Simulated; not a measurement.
# C2H5NO: geometry at several levels

Wanted for C2H5NO: geometry at several levels.

Method: the levels named in each step.

**The experiment to reproduce.**

From NIST CCCBDB Release 22 (SRD 101), experimental dipoles, for the gas of C2H5NO: dipole moment 3.76 D.

How close the calculation comes is told below.

## (1) The starting structure

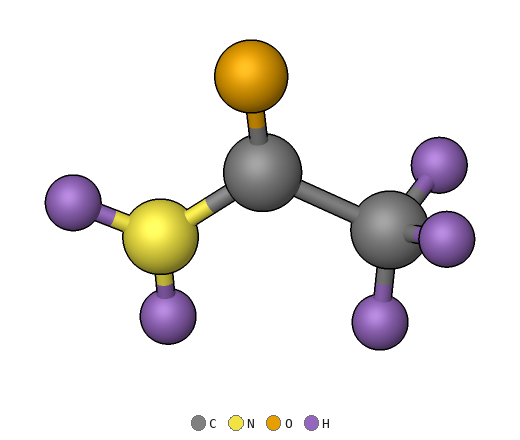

The starting structure, seen from a chosen angle (carbon grey, nitrogen yellow, oxygen amber, hydrogen purple).

As a file:

```xyz
9

C    -1.2256   -0.2343   -0.7457
C     0.0079    0.0097    0.0964
N     1.1582    0.1446   -0.6079
O    -0.0110    0.0743    1.3037
H    -1.5934   -1.2377   -0.5410
H    -1.0250   -0.1316   -1.8078
H    -2.0006    0.4680   -0.4493
H     2.0149    0.3012   -0.1033
H     1.1951    0.0890   -1.6092
```

## (2) A rough first relaxation, PBE-D4/def2-SVP

Contents of input.yaml:

```yaml
crystal:
  periodic: [false, false, false]
  atoms:
    - { symbol: C, position_ang: [-1.22556, -0.23432, -0.74567] }
    - { symbol: C, position_ang: [0.00788, 0.00969, 0.09645] }
    - { symbol: "N", position_ang: [1.15815, 0.14456, -0.60788] }
    - { symbol: O, position_ang: [-0.01102, 0.07427, 1.3037] }
    - { symbol: H, position_ang: [-1.59335, -1.23766, -0.541] }
    - { symbol: H, position_ang: [-1.02503, -0.1316, -1.80782] }
    - { symbol: H, position_ang: [-2.00065, 0.46802, -0.44926] }
    - { symbol: H, position_ang: [2.01486, 0.30116, -0.10332] }
    - { symbol: H, position_ang: [1.1951, 0.08902, -1.60922] }
basis:
  gaussian: { orbitals: def2-SVP }
hamiltonian:
  xc: pbe
  dispersion: d4
relax:
  f_tol: 0.03
  max_steps: 200
```

Run with:

```sh
$ dft run input.yaml --threads 4 --pin off --max-ram 10240MiB --backend cpu --events-out ev --progress --plain --runs-dir out
```

Output, shortened:

```text
Warning: RAYON_NUM_THREADS=4 ignored (pool sized by the plan → 4); use --threads N
[...]
Functional definition: PBE
[...]
921 factors; their error is unknown
[...]
mean field -5682.08976765 eV, -208.8129475024 hartree, gradient 4.9e-5 eV, S^2 0.000000; 0 other end points of the search recorded, 0 dependent functions left out
[...]
reference -5682.08979558 eV, -208.8129485287 hartree; 16, 16 occupied and 65, 65 virtual orbitals, 921 factors
relax step   1: F+E_penalty+E_count = -5682.21668808 eV  Δ(F+E_penalty+E_count) = +0.000e0 eV  max|allowed force component| = 1.559e0 eV/Å  Δτ_max = 0.0000 Å  (27 SCF iters, accepted)
[...]
relax step   5: F+E_penalty+E_count = -5682.27653875 eV  Δ(F+E_penalty+E_count) = +6.339e-5 eV  max|allowed force component| = 1.022e-1 eV/Å  Δτ_max = 0.0128 Å  (32 SCF iters, rejected (line search))
[...]
relax step   6: F+E_penalty+E_count = -5682.27696440 eV  Δ(F+E_penalty+E_count) = -3.623e-4 eV  max|allowed force component| = 8.358e-3 eV/Å  Δτ_max = 0.0061 Å  (33 SCF iters, accepted)
921 factors; their error is unknown
[...]
mean field -5682.15098909 eV, -208.8151973488 hartree, gradient 1.8e-5 eV, S^2 0.000000; 1 other end points of the search recorded, 0 dependent functions left out
[...]
reference -5682.15101725 eV, -208.8151983836 hartree; 16, 16 occupied and 65, 65 virtual orbitals, 921 factors
Total energy: -5682.27699256 eV, -208.8198278909 hartree
Atom 0 at    -1.230272    -0.234998    -0.750857 Å, force    -0.000273    -0.000148    -0.001261 eV/Å
Atom 1 at     0.014842     0.013386     0.095423 Å, force     0.001523     0.000276    -0.000411 eV/Å
Atom 2 at     1.184473     0.148995    -0.610019 Å, force    -0.002852    -0.000392    -0.008358 eV/Å
Atom 3 at    -0.026034     0.075847     1.318954 Å, force     0.000085     0.000345     0.000937 eV/Å
Atom 4 at    -1.608912    -1.253643    -0.532577 Å, force    -0.000197     0.000994     0.000258 eV/Å
Atom 5 at    -1.071775    -0.138811    -1.842758 Å, force    -0.000575    -0.000420    -0.000189 eV/Å
Atom 6 at    -2.017330     0.475057    -0.432082 Å, force    -0.000002    -0.001117    -0.000309 eV/Å
Atom 7 at     2.045779     0.301869    -0.084618 Å, force     0.004189    -0.000381     0.003179 eV/Å
Atom 8 at     1.229609     0.095437    -1.625487 Å, force    -0.001899     0.000843     0.006152 eV/Å
Dipole moment:     0.216632    -0.020497    -0.724233 e Å
```

It took 7.9 s on 4 threads of Arm Neoverse N1, shared host; peak memory 0.12 GiB.

The steps of the relaxation:

| step | energy from step 1 (eV) | largest force component (eV/Å) |
| --- | --- | --- |
| 1 | 0.0000 | 1.5590 |
| 2 | -0.0560 | 0.2070 |
| 3 | -0.0599 | 0.1152 |
| 4 | -0.0599 | 0.1017 |
| 5 | -0.0599 | 0.1022 |
| 6 | -0.0603 | 0.0084 |

Step 1 is the start. Step 5 was tried and not accepted.

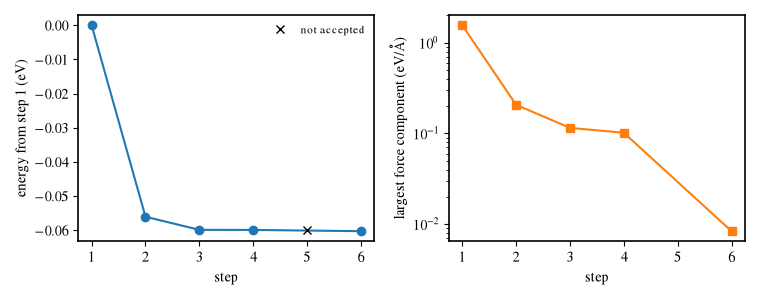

Energy and largest force along the relaxation.

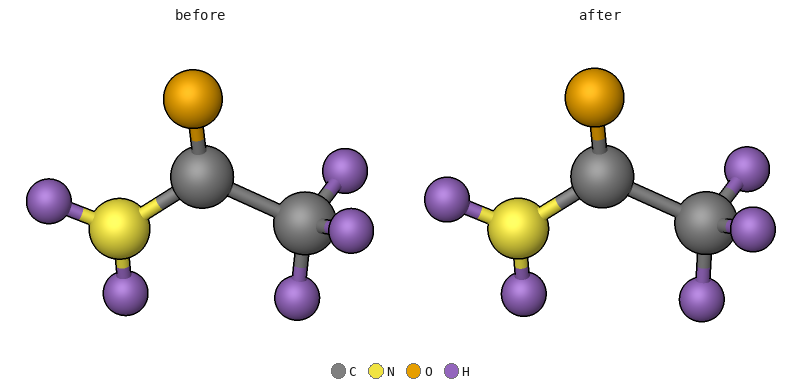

Before and after, at one scale.

Before: Bond lengths: C1–C2 1.513 Å, C2–N3 1.356 Å, C2–O4 1.209 Å, C1–H5 1.088 Å, C1–H6 1.086 Å, C1–H7 1.087 Å, N3–H8 1.007 Å, N3–H9 1.004 Å. Angles: C1–C2–N3 114.7°, C1–C2–O4 123.5°, N3–C2–O4 121.8°, C2–C1–H5 108.6°, C2–C1–H6 112.2°, C2–C1–H7 109.0°, H5–C1–H6 109.5°, H5–C1–H7 107.7°, H6–C1–H7 109.7°, C2–N3–H8 118.5°, C2–N3–H9 123.0°, H8–N3–H9 118.5°.

After: Bond lengths: C1–C2 1.526 Å, C2–N3 1.373 Å, C2–O4 1.226 Å, C1–H5 1.108 Å, C1–H6 1.108 Å, C1–H7 1.107 Å, N3–H8 1.020 Å, N3–H9 1.018 Å. Angles: C1–C2–N3 115.2°, C1–C2–O4 122.3°, N3–C2–O4 122.4°, C2–C1–H5 108.6°, C2–C1–H6 114.6°, C2–C1–H7 108.4°, H5–C1–H6 108.8°, H5–C1–H7 106.9°, H6–C1–H7 109.3°, C2–N3–H8 118.0°, C2–N3–H9 123.0°, H8–N3–H9 119.0°.

## (3) Relaxation, r2SCAN-D4/def2-TZVPP

Contents of input.yaml:

```yaml
crystal:
  periodic: [false, false, false]
  atoms:
    - { symbol: C, position_ang: [-1.23027192, -0.23499766, -0.75085686] }
    - { symbol: C, position_ang: [0.0148416, 0.01338592, 0.09542283] }
    - { symbol: "N", position_ang: [1.18447316, 0.14899521, -0.61001892] }
    - { symbol: O, position_ang: [-0.02603438, 0.07584745, 1.31895397] }
    - { symbol: H, position_ang: [-1.60891217, -1.25364278, -0.53257661] }
    - { symbol: H, position_ang: [-1.07177462, -0.13881093, -1.84275753] }
    - { symbol: H, position_ang: [-2.01732988, 0.47505682, -0.43208153] }
    - { symbol: H, position_ang: [2.04577892, 0.30186925, -0.08461815] }
    - { symbol: H, position_ang: [1.22960927, 0.09543672, -1.6254872] }
basis:
  gaussian: { orbitals: def2-TZVPP }
hamiltonian:
  xc: r2scan
  dispersion: d4
relax:
  f_tol: 0.002
  max_steps: 150
```

Run with:

```sh
$ dft run input.yaml --threads 4 --pin off --max-ram 10240MiB --backend cpu --events-out ev --progress --plain --runs-dir out
```

Output, shortened:

```text
Warning: RAYON_NUM_THREADS=4 ignored (pool sized by the plan → 4); use --threads N
[...]
Functional definition: r2SCAN
[...]
961 factors; their error is unknown
[...]
mean field -5692.36856983 eV, -209.1906865154 hartree, gradient 3.2e-5 eV, S^2 0.000000; 0 other end points of the search recorded, 0 dependent functions left out
[...]
reference -5692.36857936 eV, -209.1906868656 hartree; 16, 16 occupied and 178, 178 virtual orbitals, 961 factors
relax step   1: F+E_penalty+E_count = -5692.39944670 eV  Δ(F+E_penalty+E_count) = +0.000e0 eV  max|allowed force component| = 8.357e-1 eV/Å  Δτ_max = 0.0000 Å  (29 SCF iters, accepted)
[...]
relax step   6: F+E_penalty+E_count = -5692.43411820 eV  Δ(F+E_penalty+E_count) = -1.172e-4 eV  max|allowed force component| = 3.406e-3 eV/Å  Δτ_max = 0.0033 Å  (35 SCF iters, accepted)
[...]
Total energy: -5692.43422681 eV, -209.1930993647 hartree
Atom 0 at    -1.223950    -0.242283    -0.749186 Å, force    -0.001748    -0.000140    -0.000417 eV/Å
Atom 1 at     0.015822    -0.016056     0.087320 Å, force    -0.000246    -0.000981     0.000296 eV/Å
Atom 2 at     1.172043     0.167962    -0.610043 Å, force     0.000292     0.000644    -0.001267 eV/Å
Atom 3 at    -0.015852    -0.000365     1.303627 Å, force     0.000318     0.000348    -0.000385 eV/Å
Atom 4 at    -1.652453    -1.206609    -0.474714 Å, force     0.000634     0.001389    -0.000240 eV/Å
Atom 5 at    -1.044076    -0.221607    -1.824203 Å, force    -0.000192     0.000214     0.001077 eV/Å
Atom 6 at    -1.956801     0.522727    -0.491631 Å, force     0.001260    -0.001220    -0.000643 eV/Å
Atom 7 at     2.020913     0.321719    -0.092765 Å, force     0.000193    -0.000088     0.000360 eV/Å
Atom 8 at     1.204734     0.157651    -1.612426 Å, force    -0.000512    -0.000167     0.001219 eV/Å
Dipole moment:     0.185972     0.018247    -0.779416 e Å
```

Wall time 88 s (4 threads of Arm Neoverse N1, shared host); peak memory 0.37 GiB.

Relaxation path:

```csv
step,energy from step 1 (eV),largest force component (eV/Å)
1,0.0000,0.8357
2,-0.0321,0.1629
3,-0.0346,0.0627
4,-0.0346,0.0626
5,-0.0328,0.2250
6,-0.0347,0.0034
7,-0.0347,0.0011
8,-0.0347,0.0104
9,-0.0347,0.0080
10,-0.0347,0.0040
11,-0.0347,0.0040
12,-0.0347,0.0224
13,-0.0347,0.0236
14,-0.0348,0.0105
15,-0.0348,0.0132
16,-0.0348,0.0067
17,-0.0348,0.0041
18,-0.0348,0.0021
19,-0.0348,0.0033
20,-0.0348,0.0084
21,-0.0348,0.0012
22,-0.0348,0.0017
```

Step 1 is the start. Steps 5, 12, 13, 20 were tried and not accepted.

Before: Bond lengths: C1–C2 1.526 Å, C2–N3 1.373 Å, C2–O4 1.226 Å, C1–H5 1.108 Å, C1–H6 1.108 Å, C1–H7 1.107 Å, N3–H8 1.020 Å, N3–H9 1.018 Å. Angles: C1–C2–N3 115.2°, C1–C2–O4 122.3°, N3–C2–O4 122.4°, C2–C1–H5 108.6°, C2–C1–H6 114.6°, C2–C1–H7 108.4°, H5–C1–H6 108.8°, H5–C1–H7 106.9°, H6–C1–H7 109.3°, C2–N3–H8 118.0°, C2–N3–H9 123.0°, H8–N3–H9 119.0°.

After: Bond lengths: C1–C2 1.513 Å, C2–N3 1.363 Å, C2–O4 1.217 Å, C1–H5 1.090 Å, C1–H6 1.090 Å, C1–H7 1.090 Å, N3–H8 1.006 Å, N3–H9 1.003 Å. Angles: C1–C2–N3 115.6°, C1–C2–O4 122.2°, N3–C2–O4 122.1°, C2–C1–H5 108.4°, C2–C1–H6 114.0°, C2–C1–H7 108.4°, H5–C1–H6 109.3°, H5–C1–H7 107.3°, H6–C1–H7 109.3°, C2–N3–H8 118.3°, C2–N3–H9 122.5°, H8–N3–H9 119.2°.

## (4) Relaxation, B3LYP-D4/def2-TZVPP

input.yaml, as its differences from that of step 3:

```diff
@@ -15,3 +15,3 @@
 hamiltonian:
-  xc: r2scan
+  xc: { name: B3LYP }
   dispersion: d4
```

Run with:

```sh
$ dft run input.yaml --threads 4 --pin off --max-ram 10240MiB --backend cpu --events-out ev --progress --plain --runs-dir out
```

Output, shortened:

```text
Warning: RAYON_NUM_THREADS=4 ignored (pool sized by the plan → 4); use --threads N
[...]
Functional definition: B3LYP
[...]
961 factors; their error is unknown
[...]
mean field -5695.64873951 eV, -209.3112305275 hartree, gradient 1.4e-5 eV, S^2 0.000000; 0 other end points of the search recorded, 0 dependent functions left out
[...]
reference -5695.64896664 eV, -209.3112388746 hartree; 16, 16 occupied and 178, 178 virtual orbitals, 961 factors
relax step   1: F+E_penalty+E_count = -5695.85006297 eV  Δ(F+E_penalty+E_count) = +0.000e0 eV  max|allowed force component| = 9.449e-1 eV/Å  Δτ_max = 0.0000 Å  (28 SCF iters, accepted)
[...]
relax step   6: F+E_penalty+E_count = -5695.88761539 eV  Δ(F+E_penalty+E_count) = -1.683e-6 eV  max|allowed force component| = 3.985e-3 eV/Å  Δτ_max = 0.0033 Å  (34 SCF iters, accepted)
[...]
Total energy: -5695.88789238 eV, -209.3200192335 hartree
Atom 0 at    -1.226802    -0.243253    -0.747873 Å, force    -0.000044    -0.000036     0.000358 eV/Å
Atom 1 at     0.017226    -0.017254     0.088109 Å, force     0.000124     0.000555     0.000053 eV/Å
Atom 2 at     1.173413     0.170086    -0.609314 Å, force    -0.000122    -0.000204    -0.001105 eV/Å
Atom 3 at    -0.014545    -0.004132     1.302898 Å, force    -0.000281    -0.000325    -0.000122 eV/Å
Atom 4 at    -1.657376    -1.205563    -0.474007 Å, force     0.000151     0.000363    -0.000143 eV/Å
Atom 5 at    -1.044196    -0.225913    -1.821514 Å, force    -0.000072    -0.000071     0.000229 eV/Å
Atom 6 at    -1.956572     0.525370    -0.496813 Å, force     0.000354    -0.000295    -0.000032 eV/Å
Atom 7 at     2.023337     0.323287    -0.094389 Å, force    -0.000184     0.000097     0.000353 eV/Å
Atom 8 at     1.205894     0.160512    -1.611118 Å, force     0.000074    -0.000085     0.000408 eV/Å
Dipole moment:     0.180364     0.018772    -0.785835 e Å
```

Wall time 74 s (4 threads of Arm Neoverse N1, shared host); peak memory 0.38 GiB.

Relaxation path:

| step | E - E(step 1) (eV) | largest force component (eV/Å) |
| --- | --- | --- |
| 1 | 0.0000 | 0.9449 |
| 2 | -0.0349 | 0.1676 |
| 3 | -0.0374 | 0.0756 |
| 4 | -0.0374 | 0.0788 |
| 5 | -0.0376 | 0.0058 |
| 6 | -0.0376 | 0.0040 |
| 7 | -0.0376 | 0.0010 |
| 8 | -0.0376 | 0.0015 |
| 9 | -0.0376 | 0.0073 |
| 10 | -0.0376 | 0.0077 |
| 11 | -0.0376 | 0.0096 |
| 12 | -0.0376 | 0.0370 |
| 13 | -0.0376 | 0.0084 |
| 14 | -0.0376 | 0.0056 |
| 15 | -0.0376 | 0.0043 |
| 16 | -0.0376 | 0.0058 |
| 17 | -0.0376 | 0.0066 |
| 18 | -0.0376 | 0.0055 |
| 19 | -0.0376 | 0.0085 |
| 20 | -0.0376 | 0.0050 |
| 21 | -0.0376 | 0.0026 |
| 22 | -0.0376 | 0.0021 |
| 23 | -0.0376 | 0.0011 |

Step 1 is the start. Steps 4, 12, 19 were tried and not accepted.

Before: Bond lengths: C1–C2 1.526 Å, C2–N3 1.373 Å, C2–O4 1.226 Å, C1–H5 1.108 Å, C1–H6 1.108 Å, C1–H7 1.107 Å, N3–H8 1.020 Å, N3–H9 1.018 Å. Angles: C1–C2–N3 115.2°, C1–C2–O4 122.3°, N3–C2–O4 122.4°, C2–C1–H5 108.6°, C2–C1–H6 114.6°, C2–C1–H7 108.4°, H5–C1–H6 108.8°, H5–C1–H7 106.9°, H6–C1–H7 109.3°, C2–N3–H8 118.0°, C2–N3–H9 123.0°, H8–N3–H9 119.0°.

After: Bond lengths: C1–C2 1.516 Å, C2–N3 1.363 Å, C2–O4 1.215 Å, C1–H5 1.089 Å, C1–H6 1.089 Å, C1–H7 1.089 Å, N3–H8 1.005 Å, N3–H9 1.002 Å. Angles: C1–C2–N3 115.7°, C1–C2–O4 122.1°, N3–C2–O4 122.1°, C2–C1–H5 108.5°, C2–C1–H6 113.8°, C2–C1–H7 108.5°, H5–C1–H6 109.2°, H5–C1–H7 107.5°, H6–C1–H7 109.2°, C2–N3–H8 118.4°, C2–N3–H9 122.5°, H8–N3–H9 119.1°.

## (5) The levels compared

```tsv
level	C1–C2 (Å)	C2–N3 (Å)	C2–O4 (Å)	rotational constants (MHz)	dipole (D)	CPU time
r2SCAN-D4/def2-TZVPP	1.5126	1.3627	1.2168	10882, 9308.3, 5176.6	3.85	5.4 min
B3LYP-D4/def2-TZVPP	1.5158	1.3632	1.2153	10897, 9279.6, 5171.3	3.87	4.5 min
```

Constants are for the commonest isotopes at the equilibrium geometry; times are CPU times of the relaxations.

## (6) Outcome

| quantity | value |
| --- | --- |
| C1–C2 at B3LYP-D4/def2-TZVPP | 1.516 Å |
| C2–N3 at B3LYP-D4/def2-TZVPP | 1.363 Å |
| C2–O4 at B3LYP-D4/def2-TZVPP | 1.215 Å |

The C–C distance spreads over 0.003 Å, from r2SCAN-D4/def2-TZVPP (shortest) to B3LYP-D4/def2-TZVPP. Against the measured dipole moment of C2H5NO, 3.76 D (NIST CCCBDB Release 22 (SRD 101), experimental dipoles), the calculated 3.87 D is off by +3.0 %. That is B3LYP-D4/def2-TZVPP.
